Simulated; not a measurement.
# NO on a Li(110) slab cut from the Im-3m phase: a line through a two-coordinate scan

Method: DFT PBE, scalar-relativistic, plane waves, PAW.

**1. The structure to begin with**

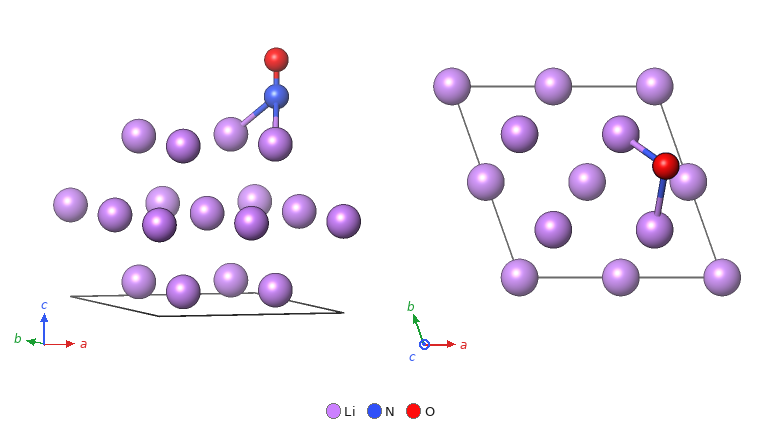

Start, viewed from the side (left, normal up) and from above (right); lithium purple, nitrogen blue, oxygen red; 1×1 surface cells, with atoms on the cell's edges repeated; the outline under the slab is one cell, and the vacuum is left out.

Structure file:

```
CELL_PARAMETERS angstrom
5.94517 0.00000 0.00000
-1.98172 5.60516 0.00000
0.00000 0.00000 22.68313
ATOMIC_POSITIONS crystal
Li 0.25000 0.25000 0.17634
Li 0.25000 0.75000 0.17634
Li 0.75000 0.25000 0.17634
Li 0.75000 0.75000 0.17634
Li 0.00000 0.00000 0.27942
Li 0.00000 0.50000 0.27942
Li 0.50000 0.00000 0.27942
Li 0.50000 0.50000 0.27942
Li 0.25000 0.25000 0.38280
Li 0.25000 0.75000 0.38280
Li 0.75000 0.25000 0.38280
Li 0.75000 0.75000 0.38280
N 0.91667 0.58333 0.44011
O 0.91667 0.58333 0.49213
```

This is the start of the line's first point, built on a substrate relaxed beforehand with the same method.

**2. The scan**

Atoms count from 1 in the order of the input.

NO stands on one site of a rigid substrate while its tilt and height are varied at a fixed bond length.

- tilt of the N13-O14 axis from the surface normal: 7 values from 0 to 90 °
- height of N13 above the plane of Li9: 6 values from 0.86 to 2.41 Å

Nothing else is relaxed. Points are written as (first, second).

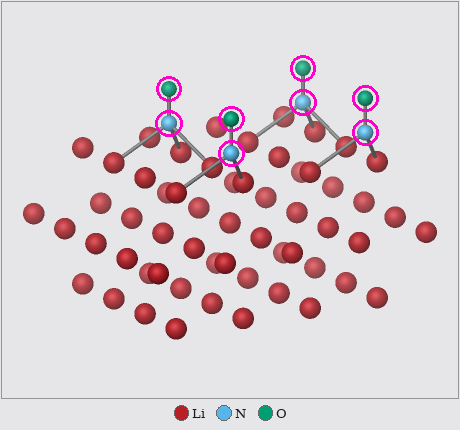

The geometry at (0°, 1.30 Å). Rings mark the moved atoms.

**3. Grid point (0°, 1.30 Å)**

A dipole layer in the vacuum cancels the field that periodic copies would set up if the slab's two faces differ.

File input.yaml:

```yaml
crystal:
  lattice:
    - [5.9451735978, 0.0, 0.0]
    - [-1.9817245326, 5.6051634218, 0.0]
    - [0.0, 0.0, 22.6831262891]
  atoms:
    - { symbol: Li, position: [0.25, 0.25, 0.1763425354] }
    - { symbol: Li, position: [0.25, 0.75, 0.1763425354] }
    - { symbol: Li, position: [0.75, 0.25, 0.1763425354] }
    - { symbol: Li, position: [0.75, 0.75, 0.1763425354] }
    - { symbol: Li, position: [0.0, 0.0, 0.2794233694] }
    - { symbol: Li, position: [0.0, 0.5, 0.2794233694] }
    - { symbol: Li, position: [0.5, 0.0, 0.2794233694] }
    - { symbol: Li, position: [0.5, 0.5, 0.2794233694] }
    - { symbol: Li, position: [0.25, 0.25, 0.3828011262] }
    - { symbol: Li, position: [0.25, 0.75, 0.3828011262] }
    - { symbol: Li, position: [0.75, 0.25, 0.3828011262] }
    - { symbol: Li, position: [0.75, 0.75, 0.3828011262] }
    - { symbol: "N", position: [0.9166666667, 0.5833333333, 0.4401124502], spin: 1.0 }
    - { symbol: O, position: [0.9166666667, 0.5833333333, 0.4921334981] }
basis:
  ecutwfc: 420
kpoints:
  mp_grid: { grid: [5, 5, 1] }
hamiltonian:
  xc: pbe
scf:
  occupations: { method: gaussian, width: 0.1 }
output:
  forces: true
  eigenvalues: true
  populations: true
magnetization:
  spin_polarized: true
efield:
  axis: 3
  dipole_correction: true
  ramp_width: 0.04
```

On the command line:

```
dft run input.yaml --threads 4 --pin off --max-ram 12288MiB --backend cpu --events-out ev --progress --plain --runs-dir out
```

**Question.** How long does this run take on 4 threads of Arm Neoverse V1, shared host, and how much memory does it need?

About 25 s, with a peak of 1.3 GiB.
